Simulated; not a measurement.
## Single-point calculation, with input and output: YbAl2Ni (part 1 of 2)

YbAl2Ni (8 atoms in the cell), computed with DFT PBEsol, scalar-relativistic, plane waves, PAW, spin-polarised.

The structure derives from an entry of the Crystallography Open Database. Figures and captions count atoms from 1; the log counts them from 0 in places.

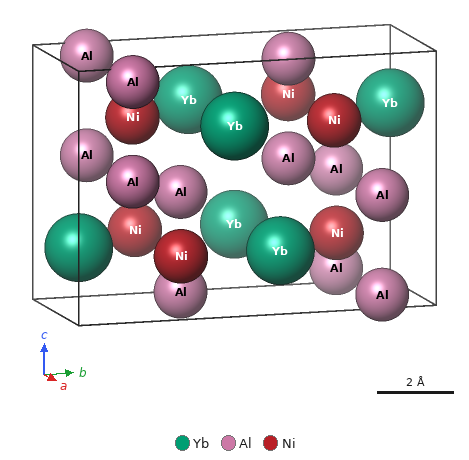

*The input geometry (spheres-only view of the cell 2 times as large as that of the calculation, set on its symmetry axes, seen slightly off an axis). An atom can appear more than once, as a periodic image.*

## Input
```yaml
crystal:
  lattice:
    - [2.02681149, -4.96092738, 0.0]
    - [2.02681149, 4.96092738, 0.0]
    - [0.0, 0.0, 6.84667175]
  atoms:
    - { symbol: Yb, position: [0.5641, 0.4359, 0.75] }
    - { symbol: Yb, position: [0.4359, 0.5641, 0.25] }
    - { symbol: Al, position: [0.849, 0.151, 0.554] }
    - { symbol: Al, position: [0.151, 0.849, 0.054] }
    - { symbol: Al, position: [0.151, 0.849, 0.446] }
    - { symbol: Al, position: [0.849, 0.151, 0.946] }
    - { symbol: Ni, position: [0.2856, 0.7144, 0.75], spin: 0.8 }
    - { symbol: Ni, position: [0.7144, 0.2856, 0.25], spin: 0.8 }
basis:
  ecutwfc: 420
kpoints:
  mp_grid: { grid: [6, 6, 4] }
hamiltonian:
  xc: pbesol
scf:
  occupations: { method: gaussian, width: 0.1 }
  lower_state_search: "off"
output:
  forces: true
  stress: true
  eigenvalues: true
  populations: true
  hubbard: { sites: [{ species: Yb, l: f }] }
magnetization:
  spin_polarized: true
```

Machine: 8 threads of Arm Neoverse V2, 24 GiB of memory available, shared host.

Run as:
```bash
dft run input.yaml --threads 8 --pin off --max-ram 14336MiB --backend cpu --events-out ev --progress --plain --runs-dir out
```

## What the program printed
```
Yb: projections on atomic orbitals take those of the free atom [Kr 4d10] 4f14 5s2 5p6 5d0 6s2, of charge +0.00 (hamiltonian.pseudopotentials.projection_atoms); the dataset's partial waves leave at most 1.5e-4 of an orbital's norm unspanned inside its sphere
Engine: dft, aarch64-unknown-linux-gnu
Pseudopotentials: kind: paw
Pseudopotential: Yb, paw, valence charge 24, recommended cutoff 420 eV (normal), Yb.paw
Pseudopotential: Al, paw, valence charge 3, recommended cutoff 420 eV (normal), Al.paw
Pseudopotential: Ni, paw, valence charge 18, recommended cutoff 420 eV (normal), Ni.paw
Functional definition: PBEsol
  exchange = pbesol_x
  correlation = pbesol_c
Crystal: 8 atoms, lattice volume = 137.685 Å³
Basis set: ecut = 420 eV, 2705 PW (Γ), exchange–correlation on 72×72×96 points (8 copies of the dense FFT grid, shifted against one another)
Bands: 59, of which v1, the nominal top of the filled ones, is band 48 counted from 1 (47 counted from 0)
Symmetry: 8 space group operations
Space group: Cmcm (ITA 63), of the structure as read, at distance tolerance 5.2e-5 Å
Magnetic group: BNS 63.457 (UNI 555), of the structure as read, at distance tolerance 5.2e-5 Å
k-points: 39 of 144
Non-local potential: Yb, projectors of the file, l = 0: 3, l = 1: 2, l = 2: 2, l = 3: 3
Non-local potential: Al, projectors of the file, l = 0: 2, l = 1: 2, l = 2: 1
Non-local potential: Ni, projectors of the file, l = 0: 3, l = 1: 2, l = 2: 3, l = 3: 1
PAW form: soft (Blöchl's): semilocal exchange-correlation on the pseudo side does not see the compensation charge
PAW frozen core: Yb, regenerated for the run's functional, and the local potential with it (the file was generated under x = pbe(κ = 0.804, μ = 0.2195149727645171), c = pbe(β = 0.06672455060314922))
PAW frozen core: Al, regenerated for the run's functional, and the local potential with it (the file was generated under x = pbe(κ = 0.804, μ = 0.2195149727645171), c = pbe(β = 0.06672455060314922))
PAW frozen core: Ni, regenerated for the run's functional, and the local potential with it (the file was generated under x = pbe(κ = 0.804, μ = 0.2195149727645171), c = pbe(β = 0.06672455060314922))
PAW one-centre angular grid: Yb, 590 points (default); XC on 64 Gauss nodes
PAW one-centre angular grid: Al, 110 points (default); XC on 64 Gauss nodes
PAW one-centre angular grid: Ni, 590 points (default); XC on 64 Gauss nodes
Initial density: superposition of atomic densities (chi_scale 0.1, normalization cell)
Starting moments: Σ|m| = 1.6 μB on 2 of 8 sites
Initial wavefunctions: pseudopotential atomic-orbital guess
Functional: x = pbesol(κ = 0.804, μ = 0.12345679012345678), c = pbesol(β = 0.046)
SCF iter   1: F=—  HF=-41072.236864 eV  |F-HF|=—  |Δ(HF+E_count)|=         —  Δρ=1.66e-1 (↑1.35e-1 ↓1.66e-1)  dr2=1.30e2  dr2_m=1.75e0  M=0.184 μB ∫|m|=0.292 μB  β_m=0.30  ethr=3.10e-3  ⟨swp⟩=8.1  Hψ=21527  notcnv=0
preconditioner: auto → Kerker (q_TF=auto, 2.569 Å⁻¹)  [metal: Δε(μ)=0.001 eV  Ē_g=8.153 eV  σ=0.100 eV  W_gap=0.00  n_scr=40 (ndim 8)  ℏωp=27.6 eV  f_vac=0.000  D(μ)=64.52/eV (n_scr^D=1818)]
spin=Collinear: Kerker preconditioning applied to the charge; magnetization (m = ρ↑ − ρ↓) channel mixes plain (no charge-response kernel on spin).
SCF iter   2: F=—  HF=-41090.350663 eV  |F-HF|=—  |Δ(HF+E_count)|=    1.81e1  Δρ=1.14e-1 (↑1.14e-1 ↓9.63e-2)  dr2=4.15e1  dr2_m=3.15e-1  M=0.514 μB ∫|m|=0.644 μB  β_m=0.30  ethr=3.10e-3  ⟨swp⟩=4.3  Hψ=13296  notcnv=0  defer=222
SCF iter   3: F=—  HF=-41068.726558 eV  |F-HF|=—  |Δ(HF+E_count)|=    2.16e1  Δρ=6.16e-2 (↑4.81e-2 ↓6.16e-2)  dr2=1.27e1  dr2_m=5.59e-1  M=0.131 μB ∫|m|=0.302 μB  β_m=0.30  ethr=3.10e-3  ⟨swp⟩=4.1  Hψ=12489  notcnv=0  defer=384
SCF iter   4: F=—  HF=-41066.534291 eV  |F-HF|=—  |Δ(HF+E_count)|=    2.19e0  Δρ=3.75e-2 (↑3.64e-2 ↓3.75e-2)  dr2=5.71e0  dr2_m=2.97e-1  M=0.135 μB ∫|m|=0.270 μB  β_m=0.30  ethr=3.10e-3  ⟨swp⟩=3.1  Hψ=7696  notcnv=0  defer=388
SCF iter   5: F=—  HF=-41077.521928 eV  |F-HF|=—  |Δ(HF+E_count)|=    1.10e1  Δρ=2.78e-1 (↑2.74e-1 ↓2.78e-1)  dr2=3.91e2  dr2_m=2.39e-1  M=0.104 μB ∫|m|=0.179 μB  β_m=0.30  ethr=3.10e-3  ⟨swp⟩=5.5  Hψ=12731  notcnv=0  defer=366
SCF iter   6: F=—  HF=-41066.632339 eV  |F-HF|=—  |Δ(HF+E_count)|=    1.09e1  Δρ=5.70e-2 (↑5.70e-2 ↓4.75e-2)  dr2=1.33e1  dr2_m=5.20e-2  M=0.164 μB ∫|m|=0.271 μB  β_m=0.30  ethr=3.10e-3  ⟨swp⟩=4.5  Hψ=13733  notcnv=0  defer=110
SCF iter   7: F=—  HF=-41066.488109 eV  |F-HF|=—  |Δ(HF+E_count)|=   1.44e-1  Δρ=3.71e-2 (↑3.71e-2 ↓3.49e-2)  dr2=6.36e0  dr2_m=6.39e-2  M=0.084 μB ∫|m|=0.182 μB  β_m=0.30  ethr=3.10e-3  ⟨swp⟩=2.3  Hψ=7267  notcnv=0  defer=383
SCF iter   8: F=—  HF=-41066.846284 eV  |F-HF|=—  |Δ(HF+E_count)|=   3.58e-1  Δρ=3.95e-2 (↑3.95e-2 ↓3.61e-2)  dr2=7.47e0  dr2_m=3.70e-2  M=0.071 μB ∫|m|=0.168 μB  β_m=0.30  ethr=3.10e-3  ⟨swp⟩=1.8  Hψ=5587  notcnv=0  defer=388
Mixer restart at iter 8: flushing history
spin-set hold released at iteration 8 (site moments contracting): the magnetisation degrees of freedom join the quasi-Newton model from the next iteration; the mixer history was flushed
SCF iter   9: F=—  HF=-41067.654987 eV  |F-HF|=—  |Δ(HF+E_count)|=   8.09e-1  Δρ=8.83e-2 (↑8.41e-2 ↓8.83e-2)  dr2=3.72e1  dr2_m=4.02e-2  M=0.042 μB ∫|m|=0.120 μB  β_m=0.18  ethr=3.10e-3  ⟨swp⟩=5.3  Hψ=11072  notcnv=0  defer=392  recentre
SCF iter  10: F=—  HF=-41066.198011 eV  |F-HF|=—  |Δ(HF+E_count)|=    1.46e0  Δρ=2.94e-2 (↑2.94e-2 ↓2.80e-2)  dr2=4.41e0  dr2_m=2.90e-2  M=0.054 μB ∫|m|=0.137 μB  β_m=0.08  ethr=3.10e-3  ⟨swp⟩=3.0  Hψ=9427  notcnv=0  defer=296
SCF iter  11: F=—  HF=-41065.880612 eV  |F-HF|=—  |Δ(HF+E_count)|=   3.17e-1  Δρ=2.36e-2 (↑2.36e-2 ↓2.18e-2)  dr2=2.85e0  dr2_m=2.59e-2  M=0.053 μB ∫|m|=0.130 μB  β_m=0.16  ethr=3.10e-3  ⟨swp⟩=1.8  Hψ=5775  notcnv=0  defer=348
SCF iter  12: F=—  HF=-41065.649861 eV  |F-HF|=—  |Δ(HF+E_count)|=   2.31e-1  Δρ=4.23e-3 (↑4.01e-3 ↓4.23e-3)  dr2=2.20e-2  dr2_m=1.63e-2  M=0.039 μB ∫|m|=0.107 μB  β_m=0.36  ethr=2.97e-3  ⟨swp⟩=2.5  Hψ=5324  notcnv=0  defer=350
SCF iter  13: F=—  HF=-41065.698556 eV  |F-HF|=—  |Δ(HF+E_count)|=   4.87e-2  Δρ=1.61e-2 (↑1.61e-2 ↓1.56e-2)  dr2=1.41e0  dr2_m=7.00e-3  M=0.022 μB ∫|m|=0.074 μB  β_m=0.36  ethr=2.29e-5  ⟨swp⟩=3.0  Hψ=10553  notcnv=0  defer=378
SCF iter  14: F=—  HF=-41065.572500 eV  |F-HF|=—  |Δ(HF+E_count)|=   1.26e-1  Δρ=7.19e-3 (↑6.68e-3 ↓7.19e-3)  dr2=2.18e-1  dr2_m=1.17e-3  M=0.010 μB ∫|m|=0.043 μB  β_m=0.68  ethr=2.29e-5  ⟨swp⟩=3.0  Hψ=9113  notcnv=0  defer=378
SCF iter  15: F=—  HF=-41065.582250 eV  |F-HF|=—  |Δ(HF+E_count)|=   9.75e-3  Δρ=5.46e-3 (↑5.46e-3 ↓4.73e-3)  dr2=1.45e-1  dr2_m=6.71e-4  M=0.007 μB ∫|m|=0.030 μB  β_m=0.56  ethr=2.29e-5  ⟨swp⟩=2.0  Hψ=8758  notcnv=0  defer=378
SCF iter  16: F=—  HF=-41065.574216 eV  |F-HF|=—  |Δ(HF+E_count)|=   8.03e-3  Δρ=2.80e-3 (↑2.80e-3 ↓2.35e-3)  dr2=3.76e-2  dr2_m=2.33e-4  M=0.006 μB ∫|m|=0.021 μB  β_m=0.78  ethr=2.29e-5  ⟨swp⟩=1.4  Hψ=4416  notcnv=0  defer=378
SCF iter  17: F=—  HF=-41065.572361 eV  |F-HF|=—  |Δ(HF+E_count)|=   1.86e-3  Δρ=2.15e-3 (↑2.15e-3 ↓2.11e-3)  dr2=2.59e-2  dr2_m=2.97e-5  M=0.004 μB ∫|m|=0.010 μB  β_m=0.59  ethr=2.29e-5  ⟨swp⟩=1.2  Hψ=4245  notcnv=0  defer=378
SCF iter  18: F=—  HF=-41065.571413 eV  |F-HF|=—  |Δ(HF+E_count)|=   9.48e-4  Δρ=1.27e-3 (↑1.19e-3 ↓1.27e-3)  dr2=8.45e-3  dr2_m=3.24e-6  M=0.003 μB ∫|m|=0.006 μB  β_m=0.58  ethr=2.29e-5  ⟨swp⟩=1.2  Hψ=4251  notcnv=0  defer=378
SCF iter  19: F=—  HF=-41065.571017 eV  |F-HF|=—  |Δ(HF+E_count)|=   3.96e-4  Δρ=2.84e-4 (↑2.17e-4 ↓2.84e-4)  dr2=3.82e-4  dr2_m=1.60e-6  M=0.002 μB ∫|m|=0.004 μB  β_m=0.72  ethr=8.81e-6  ⟨swp⟩=1.6  Hψ=4440  notcnv=0  defer=378
SCF iter  20: F=—  HF=-41065.570996 eV  |F-HF|=—  |Δ(HF+E_count)|=   2.10e-5  Δρ=1.98e-4 (↑1.94e-4 ↓1.98e-4)  dr2=1.64e-4  dr2_m=6.98e-7  M=0.002 μB ∫|m|=0.003 μB  β_m=0.56  ethr=3.98e-7  ⟨swp⟩=2.0  Hψ=7711  notcnv=0  defer=378
SCF iter  21: F=—  HF=-41065.570986 eV  |F-HF|=—  |Δ(HF+E_count)|=   9.92e-6  Δρ=5.65e-5 (↑4.95e-5 ↓5.65e-5)  dr2=8.71e-6  dr2_m=6.20e-7  M=0.002 μB ∫|m|=0.002 μB  β_m=0.52  ethr=1.71e-7  ⟨swp⟩=2.1  Hψ=5779  notcnv=0  defer=378
SCF iter  22: F=—  HF=-41065.570994 eV  |F-HF|=—  |Δ(HF+E_count)|=   8.75e-6  Δρ=4.32e-5 (↑1.68e-5 ↓4.32e-5)  dr2=3.37e-6  dr2_m=2.79e-7  M=0.002 μB ∫|m|=0.002 μB  β_m=0.76  ethr=9.07e-9  ⟨swp⟩=2.0  Hψ=7006  notcnv=0  defer=378
SCF iter  23: F=—  HF=-41065.570995 eV  |F-HF|=—  |Δ(HF+E_count)|=   8.60e-7  Δρ=5.32e-5 (↑5.32e-5 ↓4.46e-5)  dr2=1.36e-5  dr2_m=2.95e-8  M=0.001 μB ∫|m|=0.001 μB  β_m=0.65  ethr=3.51e-9  ⟨swp⟩=2.0  Hψ=6793  notcnv=0  defer=378  recentre
SCF iter  24: F=—  HF=-41065.570994 eV  |F-HF|=—  |Δ(HF+E_count)|=   9.69e-7  Δρ=1.94e-5 (↑1.40e-5 ↓1.94e-5)  dr2=1.31e-6  dr2_m=1.28e-8  M=0.000 μB ∫|m|=0.000 μB  β_m=0.54  ethr=3.51e-9  ⟨swp⟩=2.0  Hψ=5973  notcnv=0  defer=378
SCF iter  25: F=—  HF=-41065.570994 eV  |F-HF|=—  |Δ(HF+E_count)|=   1.65e-8  Δρ=1.52e-5 (↑1.52e-5 ↓1.38e-5)  dr2=1.16e-6  dr2_m=7.36e-10  M=0.000 μB ∫|m|=0.000 μB  β_m=0.37  ethr=1.37e-9  ⟨swp⟩=2.0  Hψ=5682  notcnv=0  defer=378
SCF iter  26: F=—  HF=-41065.570994 eV  |F-HF|=—  |Δ(HF+E_count)|=   5.08e-8  Δρ=6.24e-6 (↑6.24e-6 ↓5.57e-6)  dr2=1.90e-7  dr2_m=2.24e-10  M=0.000 μB ∫|m|=0.000 μB  β_m=0.51  ethr=1.21e-9  ⟨swp⟩=1.1  Hψ=4232  notcnv=0  defer=378
SCF iter  27: F=-41065.570994 eV  HF=-41065.570994 eV  |F-HF|=1.18e-8  |Δ(HF+E_count)|=   9.43e-9  Δρ=1.49e-6 (↑1.45e-6 ↓1.49e-6)  dr2=8.18e-9  dr2_m=8.85e-11  M=0.000 μB ∫|m|=0.000 μB  ethr=1.04e-10  ⟨swp⟩=13.2  Hψ=22932  notcnv=0
WARN: the starting moments were not kept: the SCF closed with an absolute magnetisation of 3.7e-5 μB, where they sum to 1.6 μB in size (2 sites). That is at most 0.1 of that sum. Measured as dr2_m measures the in/out step, that magnetisation stands 3.1e-10 eV from none, at or under the dr2_threshold of 1.0e-7 eV: it is no larger than a step whose dr2_m would equal this threshold. The system may hold no moment; this SCF shows only that its start led to no more than that. To try another start: raise the starting moments (crystal.atoms[].spin, magnetization.per_species, magnetization.initial_magnetization, or on a non-collinear deck that types none of these the spinor_matrix: blocks that start its atoms; where the total moment is fixed, keep their sum and leave initial_magnetization as it is; typed ones take the place of any that the run laid by itself, positive ones on a crystal's lanthanoids without a Hubbard term where scf.initial_density.shell_occupations: [] is typed) or, if the notice of its spin-set hold's release reads "site moments contracting" or "site moments show no strong build", lengthen the hold (scf.mixing.spin_hold: { on: { confirm: 4 } }). Each may lead to a state that holds a moment. A second SCF, from the converged charge density, with the starting moments and any scf.initial_density.shell_occupations laid on it anew, would have followed, and was not run: the deck does not ask for one (magnetization.retry_lost_moments is false, the default). To let it run, set magnetization.retry_lost_moments: true and run the deck again, where that key's refused combinations let it; where memory then withholds it, that run's warning says so.
SCF 1 converged in 27 iterations: F = -41065.570994 eV  dr2 = 8.18e-9
  greatest PAW one-centre occupation: 1.001 electrons in one spin orbital (limit 2), on the Ni atom at site 7 (counted from 0), in its partial waves of l = 1
```

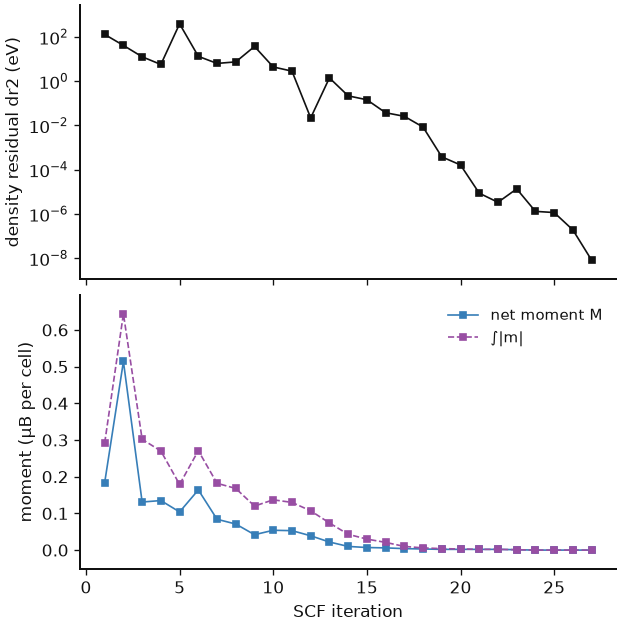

*Convergence of the self-consistent field: density residual dr2 and magnetic moment against the SCF iteration.*

The residual falls unevenly and jumps up by a factor of two or more 4 times on the way down. The net moment goes from 0.2 to 0.0 μB per cell, and ∫|m| falls to zero.

Cost: the PBEsol single point behind this (8 atoms in its input) took 13 s on 8 threads of Arm Neoverse V2. The machine was shared, and the program was a development build.
